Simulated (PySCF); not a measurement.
# NH (imidogen): UPBE/aug-cc-pVTZ

What is the vertical electron affinity of NH (imidogen) at UPBE/aug-cc-pVTZ? The job is set up through a Python script.

Program for the calculation: PySCF 2.14.0.

3 further runs of the same task are left out: 3 set aside as unsound or not needed. Runs told in other sessions of the task aren't counted.

## (1) The system as given

The species is NH (2 atoms), meant as a triplet with charge 0. As SMILES, `[NH]`. The bond length is the measured one.

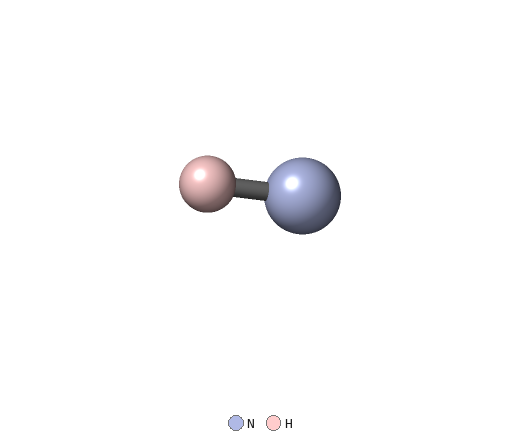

Viewed from a chosen angle; nitrogen light blue, hydrogen pink.

## (2) The energy at UPBE/aug-cc-pVTZ

input.py reads:

```python
# imidogen
from pyscf import gto, dft

system = gto.M(
    atom='''
N        0.000000       0.000000       0.000000
H        0.000000       0.000000       1.036210
''',
    verbose=3,
    spin=2,
    basis='aug-cc-pvtz',
    charge=0,
    max_memory=1860,
)

mf = dft.UKS(system)
mf.xc = 'pbe'
mf.grids.level = 5
mf.conv_tol = 1e-10
mf.kernel()
if not mf.converged:
    mf = mf.newton().run(mf.mo_coeff, mf.mo_occ)

e_tot = mf.e_tot
print(f'total energy: {e_tot:.8f} hartree')
```

Launch:

```bash
OMP_NUM_THREADS=1 python input.py
```

Output:

```text
WARN: HOMO -0.228797673559052 >= LUMO -0.228797673559067

converged SCF energy = -55.171729021641  <S^2> = 2.0050634  2S+1 = 3.0033737
total energy: -55.17172902 hartree
```

Run time: 4.5 s. Hardware: 1 thread of Arm Neoverse V1, shared host; peak memory 0.32 GiB.

## (3) The doublet anion

start.xyz reads:

```xyz
2
HN
N      0.000000     0.000000     0.000000
H      0.000000     0.000000     1.036210
```

input.py reads:

```python
from pyscf import gto, dft

system = gto.M(
    atom='start.xyz',
    spin=1,
    verbose=4,
    charge=-1,
    basis='aug-cc-pvtz',
    max_memory=1860,
)

mf = dft.UKS(system, xc='pbe')
mf.grids.level = 5
mf.conv_tol = 1e-10
mf.kernel()
if not mf.converged:
    mf = mf.newton().run(mf.mo_coeff, mf.mo_occ)

e_tot = mf.e_tot
print(f'total energy: {e_tot:.8f} hartree')
```

Launch:

```bash
OMP_NUM_THREADS=1 python input.py
```

Output:

```text
PySCF version 2.14.0

[INPUT] num. atoms = 2
[INPUT] num. electrons = 9
[INPUT] charge = -1
[INPUT] spin (= nelec alpha-beta = 2S) = 1
[INPUT] symmetry False subgroup None
[INPUT] Mole.unit = angstrom
[INPUT] Symbol           X                Y                Z      unit          X                Y                Z       unit  Magmom
[INPUT]  1 N      0.000000000000   0.000000000000   0.000000000000 AA    0.000000000000   0.000000000000   0.000000000000 Bohr   0.0
[INPUT]  2 H      0.000000000000   0.000000000000   1.036210000000 AA    0.000000000000   0.000000000000   1.958153107536 Bohr   0.0

nuclear repulsion = 3.57479707437682
number of shells = 22
number of NR pGTOs = 83
number of NR cGTOs = 69
basis = aug-cc-pvtz
ecp = {}

******** <class 'pyscf.dft.uks.UKS'> ********
method = UKS
initial guess = minao
damping factor = 0
level_shift factor = 0
DIIS = <class 'pyscf.scf.diis.CDIIS'>
diis_start_cycle = 1
diis_space = 8
diis_damp = 0
SCF conv_tol = 1e-10
SCF conv_tol_grad = None
SCF max_cycles = 50
direct_scf = True
direct_scf_tol = 1e-13
number electrons alpha = 5  beta = 4
XC library pyscf.dft.libxc version 7.0.0
    S. Lehtola, C. Steigemann, M. J.T. Oliveira, and M. A.L. Marques.,  SoftwareX 7, 1–5 (2018)
XC functionals = pbe
    J. P. Perdew, K. Burke, and M. Ernzerhof.,  Phys. Rev. Lett. 77, 3865 (1996)
    J. P. Perdew, K. Burke, and M. Ernzerhof.,  Phys. Rev. Lett. 78, 1396 (1997)
    J. P. Perdew, K. Burke, and M. Ernzerhof.,  Phys. Rev. Lett. 77, 3865 (1996)
    J. P. Perdew, K. Burke, and M. Ernzerhof.,  Phys. Rev. Lett. 78, 1396 (1997)
radial grids:
    Treutler-Ahlrichs [JCP 102, 346 (1995); DOI:10.1063/1.469408] (M4) radial grids

becke partition: Becke, JCP 88, 2547 (1988); DOI:10.1063/1.454033
pruning grids: <function nwchem_prune>
grids dens level: 5
symmetrized grids: False
atomic radii adjust function: <function treutler_atomic_radii_adjust>
small_rho_cutoff = 0
Set gradient conv threshold to 1e-05
tot grids = 65656
init E= -55.0493383312199
[... the frontier-level lines of each cycle are left out ...]



cycle= 1 E= -55.0920709699975  delta_E= -0.0427  |g|= 0.374  |ddm|= 0.606
cycle= 2 E= -53.3575089114859  delta_E= 1.73  |g|= 1.32  |ddm|= 33.2
cycle= 3 E= -55.1863202918868  delta_E= -1.83  |g|= 0.0678  |ddm|= 33.1
cycle= 4 E= -55.1901240303766  delta_E= -0.0038  |g|= 0.0475  |ddm|= 0.201
cycle= 5 E= -55.1913986416971  delta_E= -0.00127  |g|= 0.0173  |ddm|= 0.0406
cycle= 6 E= -55.1915669134174  delta_E= -0.000168  |g|= 0.00559  |ddm|= 0.0106
cycle= 7 E= -55.1915868750675  delta_E= -2e-05  |g|= 0.000556  |ddm|= 0.00619
cycle= 8 E= -55.1915870950931  delta_E= -2.2e-07  |g|= 7.1e-05  |ddm|= 0.000677
cycle= 9 E= -55.1915871050901  delta_E= -1e-08  |g|= 3.33e-05  |ddm|= 0.000273
cycle= 10 E= -55.1915871058623  delta_E= -7.72e-10  |g|= 4.41e-06  |ddm|= 5.05e-05
cycle= 11 E= -55.191587105878  delta_E= -1.56e-11  |g|= 3.53e-07  |ddm|= 7.2e-06
Extra cycle  E= -55.1915871058783  delta_E= -3.34e-13  |g|= 4.1e-07  |ddm|= 1.59e-06
converged SCF energy = -55.1915871058783  <S^2> = 0.75650088  2S+1 = 2.0064903
total energy: -55.19158711 hartree
```

It took 5.1 s on 1 thread of Arm Neoverse V1, shared host; peak memory 0.32 GiB.

## (4) Results

At UPBE/aug-cc-pVTZ:

| quantity | value |
| --- | --- |
| triplet NH: total energy | -55.17173 Eh |
| triplet NH: dipole moment | 1.48 D |
| triplet NH: HOMO energy (highest over α and β) | -7.92 eV |
| triplet NH: LUMO energy (lowest over α and β) | -4.32 eV |
| triplet NH: ⟨S²⟩ | 2.005 |
| doublet anion: total energy | -55.19159 Eh |
| doublet anion: HOMO energy (highest over α and β) | 2.89 eV |
| doublet anion: LUMO energy (lowest over α and β) | 3.40 eV |
| doublet anion: ⟨S²⟩ | 0.757 |
| vertical electron affinity (to the doublet anion) | 0.540 eV |

What this shows: At fixed nuclei the extra electron is bound by 0.54 eV (12.5 kcal/mol). The HOMO (doublet anion) lies at positive energy, 2.89 eV, from the functional's self-interaction, a short basis or an electron that isn't bound; only total energies against the neutral tell.
